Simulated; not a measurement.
# Single-point calculation, with input and output: GaBN2H6S

The run: single-point calculation of GaBN2H6S. Method and program: RKS r2SCAN0-d3bjatm/def2-mTZVPP.

Some settings of this run were made unusual or wrong on purpose. The geometry comes from this level: PBE0-D4/def2-TZVP.

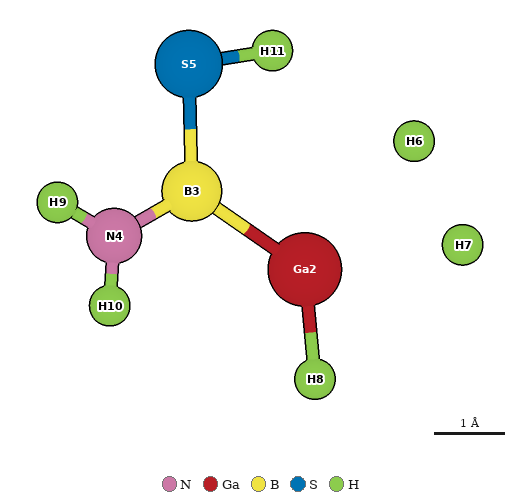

Fig. 1: The structure (ball-and-stick view, seen at a tilt; atoms are numbered from 1 in the order of the input). Sticks mark near contacts. Bond lengths as drawn: B–Ga 2.09 Å, B–N 1.40 Å, B–S 1.82 Å, Ga–H 1.58 Å, Ga–N 0.07 Å, H–N 1.00 to 1.01 Å and H–S 1.34 Å.

**Input**
```yaml
crystal:
  periodic: [false, false, false]
  atoms:
    - {symbol: N, position_ang: [0.296679, 0.853364, -0.693466]}
    - {symbol: Ga, position_ang: [0.296679, 0.803364, -0.743466]}
    - {symbol: B, position_ang: [0.229756, -0.989582, 0.328817]}
    - {symbol: N, position_ang: [1.127294, -2.017703, 0.034028]}
    - {symbol: S, position_ang: [-0.968649, -1.297669, 1.666267]}
    - {symbol: H, position_ang: [-1.576082, 2.112235, 0.368809]}
    - {symbol: H, position_ang: [-0.883387, 3.027996, -0.829618]}
    - {symbol: H, position_ang: [1.277318, 1.178088, -1.919421]}
    - {symbol: H, position_ang: [1.149724, -2.905716, 0.511071]}
    - {symbol: H, position_ang: [1.822011, -1.936065, -0.687433]}
    - {symbol: H, position_ang: [-1.604032, -0.120081, 1.618343]}
basis:
  gaussian: {orbitals: def2-mTZVPP, fitting: {mean_field: def2-universal-jkfit}, point_charges: [{charge: 2.00, position_ang: [6.154, 0.686, -0.491]}]}
hamiltonian: {xc: {name: r2SCAN0}, dispersion: d3bjatm}
scf: {lower_state_search: light}
```

Run on 4 threads of Arm Neoverse V1, 23 GiB of memory available, shared host.

Run as:
```bash
dft run in.yaml --threads 4 --pin off --events-out ev --progress --plain --max-ram 10444MiB
```

**The program's output**
```
Functional definition: r2SCAN0
  name "r2SCAN0"
  cite "Bursch, Neugebauer, Ehlert & Grimme, J. Chem. Phys. 156, 134105 (2022) doi:10.1063/5.0086040"
  cite "Furness, Kaplan, Ning, Perdew & Sun, J. Phys. Chem. Lett. 11, 8208 (2020) doi:10.1021/acs.jpclett.0c02405"
  cite "Furness, Kaplan, Ning, Perdew & Sun, J. Phys. Chem. Lett. 11, 9248 (2020) doi:10.1021/acs.jpclett.0c03077"
  parent r2scan
  parameter a = 0.25
  parameter k0 = 0.174
  parameter k1 = 0.065
  parameter a1 = 4.9479
  exchange = (1 - a)*r2scan_x(k0 = k0, k1 = k1, a1 = a1) + a*exact_x
  correlation = r2scan_c
731 factors; integrals over basis functions are off by at most 4.3e-1 eV
mean field evaluation 1: about -40681.8011 eV, gradient 1.5e2 eV
mean field evaluation 2: about -40651.0437 eV, gradient 1.2e2 eV
mean field evaluation 4: about -40693.3924 eV, gradient 2.8e1 eV
mean field evaluation 8: about -40696.1287 eV, gradient 7.6e-1 eV
mean field evaluation 16: about -40697.1813 eV, gradient 2.9e-3 eV
mean field -40697.18131367 eV, -1495.5938277372 hartree, gradient 3.9e-5 eV, S^2 0.000000; 0 other end points of the search recorded, 0 dependent functions left out
reference -40697.18132397 eV, -1495.5938281155 hartree; 36, 36 occupied and 124, 124 virtual orbitals, 731 factors
Total energy: -40697.28030996 eV, -1495.5974657836 hartree
```

**What the run reported**

- outcome: converged
- total energy: −40697.2803 eV
- mean-field energy: −40697.1813 eV
- dispersion energy: −0.0990 eV
- SCF solution under orbital rotations: stable
- wall time: 8 s (CPU time 29 s)
- peak memory: 0.35 GiB

**What went wrong**

A setting was made wrong on purpose: two atoms are placed far too close. The run converged all the same; its numbers are those of the faulty input and shouldn't be used.
